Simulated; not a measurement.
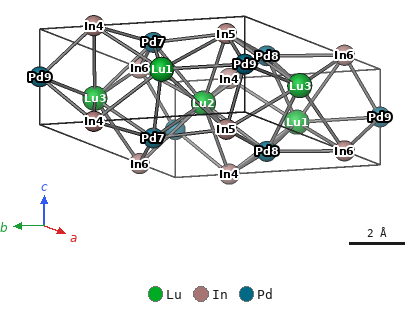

The starting structure (ball-and-stick view of the cell of the calculation, seen at an oblique angle; atoms are numbered from 1 in the order of the input).

# Geometry relaxation, with input and output: LuInPd (part 1 of 2)

- system: LuInPd (P-62m, 9 atoms in the cell)
- method: DFT PBE, scalar-relativistic, plane waves, PAW, no spin polarisation

The structure derives from a Materials Project entry. Figures and captions count atoms from 1; the log counts them from 0 in places.

## The program's output
```
Engine: dft, aarch64-unknown-linux-gnu
Pseudopotentials: kind: paw
Pseudopotential: Lu, paw, valence charge 25, recommended cutoff 420 eV (normal), Lu.paw
Pseudopotential: In, paw, valence charge 13, recommended cutoff 420 eV (normal), In.paw
Pseudopotential: Pd, paw, valence charge 18, recommended cutoff 420 eV (normal), Pd.paw
Functional definition: PBE
  parameter kappa = 0.804
  parameter beta = 0.06672455060314922
  exchange = pbe_x(kappa = kappa, mu = beta*pi^2/3)
  correlation = pbe_c(beta = beta)
Crystal: 9 atoms, lattice volume = 186.656 Å³
Basis set: ecut = 420 eV, 3667 PW (Γ), exchange–correlation on 108×108×50 points (8 copies of the dense FFT grid, shifted against one another)
Bands: 101, of which v1, the nominal top of the filled ones, is band 84 counted from 1 (83 counted from 0)
Symmetry: 12 space group operations
Space group: P-62m (ITA 189), of the structure as read, at distance tolerance 5.7e-5 Å
k-points: 42 of 360 (time reversal used)
Non-local potential: Lu, projectors of the file, l = 0: 3, l = 1: 2, l = 2: 2, l = 3: 3
Non-local potential: In, projectors of the file, l = 0: 2, l = 1: 2, l = 2: 2, l = 3: 2
Non-local potential: Pd, projectors of the file, l = 0: 2, l = 1: 2, l = 2: 2, l = 3: 1
PAW form: soft (Blöchl's): semilocal exchange-correlation on the pseudo side does not see the compensation charge
PAW one-centre angular grid: Lu, 590 points (default); XC on 64 Gauss nodes
PAW one-centre angular grid: In, 590 points (default); XC on 64 Gauss nodes
PAW one-centre angular grid: Pd, 590 points (default); XC on 64 Gauss nodes
Initial density: superposition of atomic densities (neutral atoms: chi_scale 0, normalization atom), corrected by the library's trained network
Initial wavefunctions: pseudopotential atomic-orbital guess
Functional: x = pbe(κ = 0.804, μ = 0.2195149727645171), c = pbe(β = 0.06672455060314922)
SCF iter   1: F=—  HF=-81916.266450 eV  |F-HF|=—  |Δ(HF+E_count)|=         —  Δρ=2.56e-3  dr2=2.31e-2  ethr=1.77e-3  ⟨swp⟩=6.1  Hψ=17927  notcnv=0  defer=44
preconditioner: auto → Kerker (q_TF=auto, 2.681 Å⁻¹)  [metal: Δε(μ)=0.006 eV  Ē_g=12.452 eV  σ=0.050 eV  W_gap=0.07  n_scr=68 (ndim 8)  ℏωp=31.9 eV  f_vac=0.000  D(μ)=7.35/eV (n_scr^D=68)]
SCF iter   2: F=—  HF=-81916.254768 eV  |F-HF|=—  |Δ(HF+E_count)|=   1.17e-2  Δρ=1.56e-3  dr2=1.27e-2  ethr=1.37e-5  ⟨swp⟩=2.7  Hψ=10259  notcnv=0  defer=254
SCF iter   3: F=—  HF=-81916.252996 eV  |F-HF|=—  |Δ(HF+E_count)|=   1.77e-3  Δρ=4.67e-4  dr2=9.64e-4  ethr=7.58e-6  ⟨swp⟩=2.0  Hψ=6404  notcnv=0  defer=254
SCF iter   4: F=—  HF=-81916.252879 eV  |F-HF|=—  |Δ(HF+E_count)|=   1.17e-4  Δρ=2.45e-4  dr2=1.36e-4  ethr=5.74e-7  ⟨swp⟩=2.0  Hψ=7162  notcnv=0  defer=254
SCF iter   5: F=—  HF=-81916.252908 eV  |F-HF|=—  |Δ(HF+E_count)|=   2.87e-5  Δρ=1.52e-4  dr2=4.00e-5  ethr=8.11e-8  ⟨swp⟩=3.0  Hψ=8300  notcnv=0  defer=254
SCF iter   6: F=—  HF=-81916.252557 eV  |F-HF|=—  |Δ(HF+E_count)|=   3.50e-4  Δρ=5.81e-5  dr2=4.26e-6  ethr=2.38e-8  ⟨swp⟩=3.0  Hψ=9490  notcnv=0  defer=254
SCF iter   7: F=—  HF=-81916.252537 eV  |F-HF|=—  |Δ(HF+E_count)|=   2.03e-5  Δρ=1.67e-5  dr2=2.95e-7  ethr=2.54e-9  ⟨swp⟩=2.0  Hψ=7116  notcnv=0  defer=254
SCF iter   8: F=-81916.252537 eV  HF=-81916.252537 eV  |F-HF|=1.93e-8  |Δ(HF+E_count)|=   1.28e-7  Δρ=5.78e-6  dr2=3.83e-8  ethr=5.95e-11  ⟨swp⟩=12.6  Hψ=29021  notcnv=0
SCF 1 converged in 8 iterations: F = -81916.252537 eV  dr2 = 3.83e-8
  greatest PAW one-centre occupation: 0.999 electrons in one spin orbital (limit 2), on the Pd atom at site 8 (counted from 0), in its partial waves of l = 0
relax step   1: F+E_penalty+E_count = -81916.25253708 eV  Δ(F+E_penalty+E_count) = +0.000e0 eV  max|allowed force component| = 6.280e-2 eV/Å  Δτ_max = 0.0000 Å  P = +2.784 GPa  Ω = 186.656 Å³  (8 SCF iters, dr2 threshold 1.00e-7 eV, accepted)
Crystal: 9 atoms, lattice volume = 198.598 Å³
Basis set: ecut = 420 eV, 3871 PW (Γ), exchange–correlation on 108×108×50 points (8 copies of the dense FFT grid, shifted against one another)
Initial density: handed on by an earlier stage of this run
Initial wavefunctions: those handed on with the density
iter 1 solved again at ethr=5.72e-4 eV; its pass at ethr=3.10e-3 eV (dr2=9.60e-1 eV) is discarded
SCF iter   1: F=—  HF=-81916.409822 eV  |F-HF|=—  |Δ(HF+E_count)|=         —  Δρ=1.52e-2  dr2=9.66e-1  ethr=5.72e-4  ⟨swp⟩=2.4  Hψ=26494  notcnv=0
preconditioner: auto → Kerker (q_TF=auto, 2.653 Å⁻¹)  [metal: Δε(μ)=0.013 eV  Ē_g=12.298 eV  σ=0.050 eV  W_gap=0.14  n_scr=68 (ndim 8)  ℏωp=31.0 eV  f_vac=0.000  D(μ)=7.06/eV (n_scr^D=68)]
SCF iter   2: F=—  HF=-81916.252499 eV  |F-HF|=—  |Δ(HF+E_count)|=   1.57e-1  Δρ=5.34e-3  dr2=7.95e-2  ethr=5.72e-4  ⟨swp⟩=4.0  Hψ=6714  notcnv=0
SCF iter   3: F=—  HF=-81916.243745 eV  |F-HF|=—  |Δ(HF+E_count)|=   8.75e-3  Δρ=3.14e-3  dr2=3.68e-2  ethr=4.73e-5  ⟨swp⟩=3.4  Hψ=7835  notcnv=0  defer=340
SCF iter   4: F=—  HF=-81916.236095 eV  |F-HF|=—  |Δ(HF+E_count)|=   7.65e-3  Δρ=1.44e-3  dr2=4.61e-3  ethr=2.19e-5  ⟨swp⟩=3.3  Hψ=9046  notcnv=0  defer=340
SCF iter   5: F=—  HF=-81916.234452 eV  |F-HF|=—  |Δ(HF+E_count)|=   1.64e-3  Δρ=5.66e-4  dr2=1.01e-3  ethr=2.74e-6  ⟨swp⟩=3.0  Hψ=9322  notcnv=0  defer=340
SCF iter   6: F=—  HF=-81916.233963 eV  |F-HF|=—  |Δ(HF+E_count)|=   4.89e-4  Δρ=3.72e-4  dr2=4.40e-4  ethr=6.00e-7  ⟨swp⟩=3.0  Hψ=10018  notcnv=0  defer=360
SCF iter   7: F=—  HF=-81916.233575 eV  |F-HF|=—  |Δ(HF+E_count)|=   3.89e-4  Δρ=1.10e-4  dr2=5.61e-5  ethr=2.62e-7  ⟨swp⟩=2.4  Hψ=7397  notcnv=0  defer=384
SCF iter   8: F=—  HF=-81916.233569 eV  |F-HF|=—  |Δ(HF+E_count)|=   5.90e-6  Δρ=4.63e-5  dr2=5.69e-6  ethr=3.34e-8  ⟨swp⟩=2.3  Hψ=7292  notcnv=0  defer=384
SCF iter   9: F=—  HF=-81916.233568 eV  |F-HF|=—  |Δ(HF+E_count)|=   4.34e-7  Δρ=1.48e-5  dr2=1.36e-6  ethr=3.39e-9  ⟨swp⟩=2.6  Hψ=7923  notcnv=0  defer=384
SCF iter  10: F=-81916.233568 eV  HF=-81916.233568 eV  |F-HF|=3.02e-8  |Δ(HF+E_count)|=   1.81e-7  Δρ=4.83e-6  dr2=4.36e-8  ethr=5.36e-10  ⟨swp⟩=13.8  Hψ=29902  notcnv=0
SCF 2 converged in 10 iterations: F = -81916.233568 eV  dr2 = 4.36e-8
relax step   2: F+E_penalty+E_count = -81916.23356801 eV  Δ(F+E_penalty+E_count) = +1.897e-2 eV  max|allowed force component| = 2.619e-2 eV/Å  Δτ_max = 0.0172 Å  P = -3.035 GPa  Ω = 198.598 Å³  energy of the carried Pulay correction = -4.483e-3 eV  (10 SCF iters, dr2 threshold 9.00e-7 eV, rejected (line search))
Crystal: 9 atoms, lattice volume = 191.682 Å³
Basis set: ecut = 420 eV, 3739 PW (Γ), exchange–correlation on 108×108×50 points (8 copies of the dense FFT grid, shifted against one another)
iter 1 solved again at ethr=1.99e-4 eV; its pass at ethr=3.10e-3 eV (dr2=3.35e-1 eV) is discarded
SCF iter   1: F=—  HF=-81916.359459 eV  |F-HF|=—  |Δ(HF+E_count)|=         —  Δρ=9.20e-3  dr2=3.36e-1  ethr=1.99e-4  ⟨swp⟩=3.0  Hψ=24583  notcnv=0
preconditioner: auto → Kerker (q_TF=auto, 2.669 Å⁻¹)  [metal: Δε(μ)=0.015 eV  Ē_g=12.361 eV  σ=0.050 eV  W_gap=0.16  n_scr=68 (ndim 8)  ℏωp=31.5 eV  f_vac=0.000  D(μ)=6.00/eV (n_scr^D=44)]
SCF iter   2: F=—  HF=-81916.318388 eV  |F-HF|=—  |Δ(HF+E_count)|=   4.11e-2  Δρ=4.84e-3  dr2=1.14e-1  ethr=1.99e-4  ⟨swp⟩=2.1  Hψ=4894  notcnv=0
SCF iter   3: F=—  HF=-81916.305289 eV  |F-HF|=—  |Δ(HF+E_count)|=   1.31e-2  Δρ=2.03e-3  dr2=7.65e-3  ethr=6.76e-5  ⟨swp⟩=3.9  Hψ=7336  notcnv=0
SCF iter   4: F=—  HF=-81916.306658 eV  |F-HF|=—  |Δ(HF+E_count)|=   1.37e-3  Δρ=1.38e-3  dr2=3.13e-3  ethr=4.55e-6  ⟨swp⟩=3.0  Hψ=10285  notcnv=0  defer=67
SCF iter   5: F=—  HF=-81916.303455 eV  |F-HF|=—  |Δ(HF+E_count)|=   3.20e-3  Δρ=1.21e-3  dr2=3.44e-3  ethr=1.86e-6  ⟨swp⟩=3.0  Hψ=9332  notcnv=0  defer=67
SCF iter   6: F=—  HF=-81916.302896 eV  |F-HF|=—  |Δ(HF+E_count)|=   5.59e-4  Δρ=4.42e-4  dr2=4.02e-4  ethr=1.86e-6  ⟨swp⟩=2.1  Hψ=7264  notcnv=0  defer=67
SCF iter   7: F=—  HF=-81916.302820 eV  |F-HF|=—  |Δ(HF+E_count)|=   7.61e-5  Δρ=6.07e-5  dr2=9.52e-6  ethr=2.39e-7  ⟨swp⟩=2.9  Hψ=8893  notcnv=0  defer=67
SCF iter   8: F=—  HF=-81916.302505 eV  |F-HF|=—  |Δ(HF+E_count)|=   3.14e-4  Δρ=1.71e-5  dr2=6.62e-7  ethr=5.67e-9  ⟨swp⟩=2.8  Hψ=8556  notcnv=0  defer=67
SCF iter   9: F=—  HF=-81916.302505 eV  |F-HF|=—  |Δ(HF+E_count)|=   6.55e-8  Δρ=1.19e-5  dr2=3.08e-7  ethr=3.94e-10  ⟨swp⟩=2.1  Hψ=7289  notcnv=0  defer=67
SCF iter  10: F=—  HF=-81916.302505 eV  |F-HF|=—  |Δ(HF+E_count)|=   5.27e-8  Δρ=2.25e-6  dr2=8.76e-9  ethr=1.83e-10  ⟨swp⟩=2.0  Hψ=6796  notcnv=0  defer=67
SCF iter  11: F=—  HF=-81916.302505 eV  |F-HF|=—  |Δ(HF+E_count)|=   1.83e-9  Δρ=5.82e-7  dr2=8.14e-10  ethr=5.21e-12  ⟨swp⟩=2.9  Hψ=8319  notcnv=0  defer=67
SCF iter  12: F=—  HF=-81916.302505 eV  |F-HF|=—  |Δ(HF+E_count)|=  1.46e-10  Δρ=3.65e-7  dr2=1.73e-10  ethr=1.00e-12  ⟨swp⟩=2.2  Hψ=7658  notcnv=0  defer=67
SCF iter  13: F=-81916.302505 eV  HF=-81916.302505 eV  |F-HF|=2.91e-11  |Δ(HF+E_count)|=  2.91e-11  Δρ=8.70e-8  dr2=1.28e-11  ethr=1.00e-12  ⟨swp⟩=13.2  Hψ=29510  notcnv=0
SCF 3 converged in 13 iterations: F = -81916.302505 eV  dr2 = 1.28e-11
relax step   3: F+E_penalty+E_count = -81916.30250533 eV  Δ(F+E_penalty+E_count) = -4.997e-2 eV  max|allowed force component| = 2.036e-2 eV/Å  Δτ_max = 0.0132 Å  P = +0.019 GPa  Ω = 191.682 Å³  energy of the carried Pulay correction = -1.921e-3 eV  (13 SCF iters, accepted)
Crystal: 9 atoms, lattice volume = 191.834 Å³
Basis set: ecut = 420 eV, 3715 PW (Γ), exchange–correlation on 108×108×50 points (8 copies of the dense FFT grid, shifted against one another)
iter 1 solved again at ethr=3.04e-6 eV; its pass at ethr=3.10e-3 eV (dr2=5.10e-3 eV) is discarded
SCF iter   1: F=—  HF=-81916.310077 eV  |F-HF|=—  |Δ(HF+E_count)|=         —  Δρ=1.69e-3  dr2=4.80e-3  ethr=3.04e-6  ⟨swp⟩=4.0  Hψ=28779  notcnv=0
preconditioner: auto → Kerker (q_TF=auto, 2.669 Å⁻¹)  [metal: Δε(μ)=0.016 eV  Ē_g=12.365 eV  σ=0.050 eV  W_gap=0.18  n_scr=68 (ndim 8)  ℏωp=31.5 eV  f_vac=0.000  D(μ)=4.71/eV (n_scr^D=32)]
SCF iter   2: F=—  HF=-81916.309119 eV  |F-HF|=—  |Δ(HF+E_count)|=   9.58e-4  Δρ=9.40e-4  dr2=1.66e-3  ethr=2.86e-6  ⟨swp⟩=1.0  Hψ=4273  notcnv=0
SCF iter   3: F=—  HF=-81916.308883 eV  |F-HF|=—  |Δ(HF+E_count)|=   2.36e-4  Δρ=4.44e-4  dr2=1.94e-4  ethr=9.87e-7  ⟨swp⟩=3.0  Hψ=10745  notcnv=0
SCF iter   4: F=—  HF=-81916.308592 eV  |F-HF|=—  |Δ(HF+E_count)|=   2.91e-4  Δρ=3.45e-4  dr2=1.56e-4  ethr=1.15e-7  ⟨swp⟩=3.0  Hψ=9865  notcnv=0
SCF iter   5: F=—  HF=-81916.308566 eV  |F-HF|=—  |Δ(HF+E_count)|=   2.60e-5  Δρ=2.23e-4  dr2=6.33e-5  ethr=9.31e-8  ⟨swp⟩=2.0  Hψ=6405  notcnv=0
SCF iter   6: F=—  HF=-81916.308552 eV  |F-HF|=—  |Δ(HF+E_count)|=   1.42e-5  Δρ=7.76e-5  dr2=7.36e-6  ethr=3.77e-8  ⟨swp⟩=2.0  Hψ=7098  notcnv=0
SCF iter   7: F=-81916.308550 eV  HF=-81916.308550 eV  |F-HF|=9.72e-8  |Δ(HF+E_count)|=   1.46e-6  Δρ=6.55e-6  dr2=1.09e-7  ethr=2.47e-10  ⟨swp⟩=8.6  Hψ=33836  notcnv=0
SCF 4 converged in 7 iterations: F = -81916.308550 eV  dr2 = 1.09e-7
relax step   4: F+E_penalty+E_count = -81916.30855000 eV  Δ(F+E_penalty+E_count) = -6.045e-3 eV  max|allowed force component| = 1.020e-2 eV/Å  Δτ_max = 0.0133 Å  P = -0.205 GPa  Ω = 191.834 Å³  energy of the carried Pulay correction = -1.978e-3 eV  (7 SCF iters, dr2 threshold 4.14e-7 eV, accepted)
Crystal: 9 atoms, lattice volume = 191.433 Å³
iter 1 solved again at ethr=8.97e-7 eV; its pass at ethr=3.10e-3 eV (dr2=1.51e-3 eV) is discarded
SCF iter   1: F=—  HF=-81916.309610 eV  |F-HF|=—  |Δ(HF+E_count)|=         —  Δρ=6.21e-4  dr2=1.26e-3  ethr=8.97e-7  ⟨swp⟩=4.0  Hψ=20750  notcnv=0
preconditioner: auto → Kerker (q_TF=auto, 2.670 Å⁻¹)  [metal: Δε(μ)=0.012 eV  Ē_g=12.369 eV  σ=0.050 eV  W_gap=0.13  n_scr=68 (ndim 8)  ℏωp=31.5 eV  f_vac=0.000  D(μ)=4.89/eV (n_scr^D=32)]
SCF iter   2: F=—  HF=-81916.309448 eV  |F-HF|=—  |Δ(HF+E_count)|=   1.62e-4  Δρ=3.33e-4  dr2=4.15e-4  ethr=7.48e-7  ⟨swp⟩=1.1  Hψ=4251  notcnv=0
SCF iter   3: F=—  HF=-81916.309395 eV  |F-HF|=—  |Δ(HF+E_count)|=   5.32e-5  Δρ=1.33e-4  dr2=2.90e-5  ethr=2.47e-7  ⟨swp⟩=2.0  Hψ=6429  notcnv=0
SCF iter   4: F=—  HF=-81916.309105 eV  |F-HF|=—  |Δ(HF+E_count)|=   2.91e-4  Δρ=8.45e-5  dr2=1.04e-5  ethr=1.73e-8  ⟨swp⟩=3.1  Hψ=11200  notcnv=0
SCF iter   5: F=—  HF=-81916.309094 eV  |F-HF|=—  |Δ(HF+E_count)|=   1.02e-5  Δρ=5.06e-5  dr2=7.04e-6  ethr=6.16e-9  ⟨swp⟩=3.2  Hψ=9117  notcnv=0
SCF iter   6: F=—  HF=-81916.309092 eV  |F-HF|=—  |Δ(HF+E_count)|=   2.22e-6  Δρ=1.39e-5  dr2=4.48e-7  ethr=4.19e-9  ⟨swp⟩=2.0  Hψ=6970  notcnv=0
SCF iter   7: F=-81916.309092 eV  HF=-81916.309092 eV  |F-HF|=2.23e-8  |Δ(HF+E_count)|=   1.07e-7  Δρ=3.83e-6  dr2=2.83e-8  ethr=1.43e-10  ⟨swp⟩=11.1  Hψ=30056  notcnv=0
SCF 5 converged in 7 iterations: F = -81916.309092 eV  dr2 = 2.83e-8
relax step   5: F+E_penalty+E_count = -81916.30909204 eV  Δ(F+E_penalty+E_count) = -5.420e-4 eV  max|allowed force component| = 9.807e-3 eV/Å  Δτ_max = 0.0015 Å  P = -0.043 GPa  Ω = 191.433 Å³  energy of the carried Pulay correction = -1.827e-3 eV  (7 SCF iters, dr2 threshold 2.41e-7 eV, accepted)
Crystal: 9 atoms, lattice volume = 191.374 Å³
iter 1 solved again at ethr=3.63e-8 eV; its pass at ethr=3.10e-3 eV (dr2=6.09e-5 eV) is discarded
SCF iter   1: F=—  HF=-81916.309439 eV  |F-HF|=—  |Δ(HF+E_count)|=         —  Δρ=1.83e-4  dr2=3.81e-5  ethr=3.63e-8  ⟨swp⟩=4.3  Hψ=21997  notcnv=0
preconditioner: auto → Kerker (q_TF=auto, 2.670 Å⁻¹)  [metal: Δε(μ)=0.017 eV  Ē_g=12.372 eV  σ=0.050 eV  W_gap=0.18  n_scr=68 (ndim 8)  ℏωp=31.5 eV  f_vac=0.000  D(μ)=4.80/eV (n_scr^D=32)]
SCF iter   2: F=—  HF=-81916.309434 eV  |F-HF|=—  |Δ(HF+E_count)|=   5.13e-6  Δρ=1.05e-4  dr2=1.41e-5  ethr=2.27e-8  ⟨swp⟩=1.2  Hψ=4694  notcnv=0
SCF iter   3: F=—  HF=-81916.309139 eV  |F-HF|=—  |Δ(HF+E_count)|=   2.95e-4  Δρ=2.98e-5  dr2=1.93e-6  ethr=8.41e-9  ⟨swp⟩=2.1  Hψ=7505  notcnv=0
SCF iter   4: F=—  HF=-81916.309138 eV  |F-HF|=—  |Δ(HF+E_count)|=   7.10e-7  Δρ=1.89e-5  dr2=7.91e-7  ethr=1.15e-9  ⟨swp⟩=3.0  Hψ=10245  notcnv=0
SCF iter   5: F=—  HF=-81916.309138 eV  |F-HF|=—  |Δ(HF+E_count)|=   2.60e-7  Δρ=8.57e-6  dr2=1.86e-7  ethr=4.71e-10  ⟨swp⟩=3.1  Hψ=9676  notcnv=0
SCF iter   6: F=—  HF=-81916.309138 eV  |F-HF|=—  |Δ(HF+E_count)|=   2.38e-8  Δρ=4.14e-6  dr2=5.32e-8  ethr=1.11e-10  ⟨swp⟩=1.8  Hψ=5872  notcnv=0
SCF iter   7: F=-81916.309138 eV  HF=-81916.309138 eV  |F-HF|=2.33e-9  |Δ(HF+E_count)|=   7.95e-9  Δρ=1.00e-6  dr2=3.07e-9  ethr=6.66e-12  ⟨swp⟩=8.2  Hψ=29475  notcnv=0
SCF 6 converged in 7 iterations: F = -81916.309138 eV  dr2 = 3.07e-9
relax step   6: F+E_penalty+E_count = -81916.30913761 eV  Δ(F+E_penalty+E_count) = -4.557e-5 eV  max|allowed force component| = 1.713e-2 eV/Å  Δτ_max = 0.0033 Å  P = -0.001 GPa  Ω = 191.374 Å³  energy of the carried Pulay correction = -1.805e-3 eV  (7 SCF iters, dr2 threshold 1.12e-8 eV, accepted)
Crystal: 9 atoms, lattice volume = 191.367 Å³
iter 1 solved again at ethr=6.98e-8 eV; its pass at ethr=3.10e-3 eV (dr2=1.17e-4 eV) is discarded
SCF iter   1: F=—  HF=-81916.309538 eV  |F-HF|=—  |Δ(HF+E_count)|=         —  Δρ=1.80e-4  dr2=1.12e-4  ethr=6.98e-8  ⟨swp⟩=2.8  Hψ=15411  notcnv=0
preconditioner: auto → Kerker (q_TF=auto, 2.670 Å⁻¹)  [metal: Δε(μ)=0.016 eV  Ē_g=12.371 eV  σ=0.050 eV  W_gap=0.18  n_scr=68 (ndim 8)  ℏωp=31.5 eV  f_vac=0.000  D(μ)=4.78/eV (n_scr^D=32)]
SCF iter   2: F=—  HF=-81916.309517 eV  |F-HF|=—  |Δ(HF+E_count)|=   2.15e-5  Δρ=9.71e-5  dr2=5.16e-5  ethr=6.66e-8  ⟨swp⟩=1.0  Hψ=4242  notcnv=0
SCF iter   3: F=—  HF=-81916.309516 eV  |F-HF|=—  |Δ(HF+E_count)|=   6.09e-7  Δρ=7.88e-5  dr2=7.35e-6  ethr=3.07e-8  ⟨swp⟩=2.8  Hψ=7220  notcnv=0
SCF iter   4: F=—  HF=-81916.309213 eV  |F-HF|=—  |Δ(HF+E_count)|=   3.03e-4  Δρ=5.44e-5  dr2=7.97e-6  ethr=4.37e-9  ⟨swp⟩=3.0  Hψ=10613  notcnv=0
SCF iter   5: F=—  HF=-81916.309212 eV  |F-HF|=—  |Δ(HF+E_count)|=   1.02e-6  Δρ=4.33e-5  dr2=4.65e-6  ethr=4.37e-9  ⟨swp⟩=1.0  Hψ=4242  notcnv=0
SCF iter   6: F=—  HF=-81916.309211 eV  |F-HF|=—  |Δ(HF+E_count)|=   7.75e-7  Δρ=1.70e-5  dr2=6.52e-7  ethr=2.77e-9  ⟨swp⟩=2.0  Hψ=7153  notcnv=0
SCF iter   7: F=—  HF=-81916.309211 eV  |F-HF|=—  |Δ(HF+E_count)|=   2.20e-7  Δρ=3.62e-6  dr2=2.95e-8  ethr=3.88e-10  ⟨swp⟩=3.1  Hψ=8402  notcnv=0
SCF iter   8: F=-81916.309211 eV  HF=-81916.309211 eV  |F-HF|=3.99e-9  |Δ(HF+E_count)|=   2.30e-9  Δρ=1.39e-6  dr2=3.26e-9  ethr=1.09e-11  ⟨swp⟩=9.7  Hψ=27874  notcnv=0
SCF 7 converged in 8 iterations: F = -81916.309211 eV  dr2 = 3.26e-9
relax step   7: F+E_penalty+E_count = -81916.30921095 eV  Δ(F+E_penalty+E_count) = -7.333e-5 eV  max|allowed force component| = 2.002e-3 eV/Å  Δτ_max = 0.0014 Å  P = +0.003 GPa  Ω = 191.367 Å³  energy of the carried Pulay correction = -1.802e-3 eV  (8 SCF iters, dr2 threshold 1.83e-8 eV, accepted)
Initial wavefunctions: pseudopotential atomic-orbital guess (no wavefunctions were taken with the density)
iter 1 solved again at ethr=1.25e-7 eV; its pass at ethr=3.10e-3 eV (dr2=2.11e-4 eV) is discarded
SCF iter   1: F=—  HF=-81916.311155 eV  |F-HF|=—  |Δ(HF+E_count)|=         —  Δρ=1.37e-4  dr2=1.55e-6  ethr=1.25e-7  ⟨swp⟩=5.1  Hψ=35119  notcnv=0
preconditioner: auto → Kerker (q_TF=auto, 2.670 Å⁻¹)  [metal: Δε(μ)=0.016 eV  Ē_g=12.372 eV  σ=0.050 eV  W_gap=0.18  n_scr=68 (ndim 8)  ℏωp=31.5 eV  f_vac=0.000  D(μ)=4.78/eV (n_scr^D=32)]
SCF iter   2: F=—  HF=-81916.310949 eV  |F-HF|=—  |Δ(HF+E_count)|=   2.06e-4  Δρ=7.13e-5  dr2=6.40e-7  ethr=9.25e-10  ⟨swp⟩=3.0  Hψ=10605  notcnv=0
SCF iter   3: F=—  HF=-81916.310974 eV  |F-HF|=—  |Δ(HF+E_count)|=   2.49e-5  Δρ=3.53e-5  dr2=1.18e-7  ethr=3.81e-10  ⟨swp⟩=3.0  Hψ=8499  notcnv=0
SCF iter   4: F=—  HF=-81916.310982 eV  |F-HF|=—  |Δ(HF+E_count)|=   8.05e-6  Δρ=4.27e-6  dr2=1.29e-8  ethr=7.03e-11  ⟨swp⟩=3.0  Hψ=8855  notcnv=0
SCF iter   5: F=—  HF=-81916.310982 eV  |F-HF|=—  |Δ(HF+E_count)|=   2.62e-8  Δρ=8.79e-7  dr2=6.08e-10  ethr=7.70e-12  ⟨swp⟩=2.4  Hψ=7766  notcnv=0
SCF iter   6: F=—  HF=-81916.310982 eV  |F-HF|=—  |Δ(HF+E_count)|=  1.16e-10  Δρ=2.79e-7  dr2=1.13e-10  ethr=1.00e-12  ⟨swp⟩=2.3  Hψ=7686  notcnv=0
SCF iter   7: F=-81916.310982 eV  HF=-81916.310982 eV  |F-HF|=1.46e-11  |Δ(HF+E_count)|=  7.28e-11  Δρ=8.94e-8  dr2=1.64e-11  ethr=1.00e-12  ⟨swp⟩=6.2  Hψ=21741  notcnv=0
SCF 8 converged in 7 iterations: F = -81916.310982 eV  dr2 = 1.64e-11
relax step   8: F+E_penalty+E_count = -81916.31098239 eV  Δ(F+E_penalty+E_count) = -1.771e-3 eV  max|allowed force component| = 1.983e-3 eV/Å  Δτ_max = 0.0000 Å  P = +0.001 GPa  Ω = 191.367 Å³  stress off target by 3.41e-3 GPa  SCF on the basis re-selected at this cell (its energy is not comparable with the rows above)  (7 SCF iters)
```

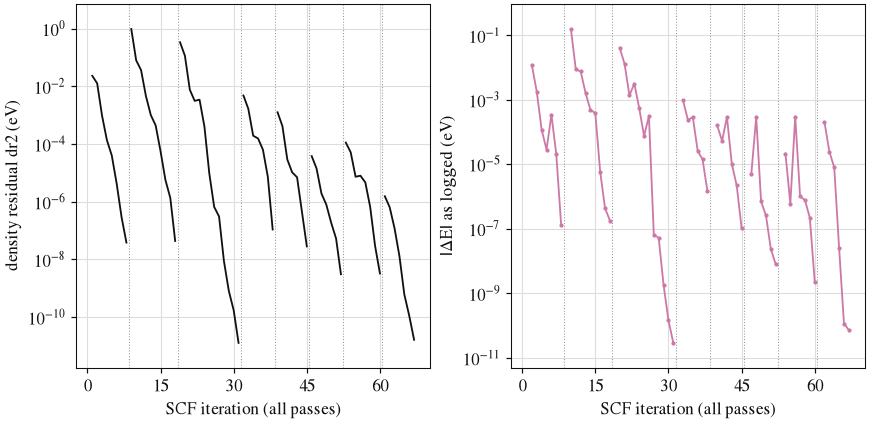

Convergence of the self-consistent field: density residual dr2 and size of the energy change against the SCF iteration. The dotted lines part the SCF passes of the relaxation: geometry steps, rejected trials and re-solves on a re-selected basis. The 8 passes take 7 to 13 iterations each, 67 in all.

Timing: the PBE cell relaxation behind this (9 atoms in its input) took 17 min of wall time on 2 threads of Arm Neoverse N1, with a peak memory of 1 GiB. Command: `dft run input.yaml --threads 2 --pin off --max-ram 5120MiB --backend cpu --events-out ev --progress --plain --runs-dir out`. The host was shared, and the program was a development build.
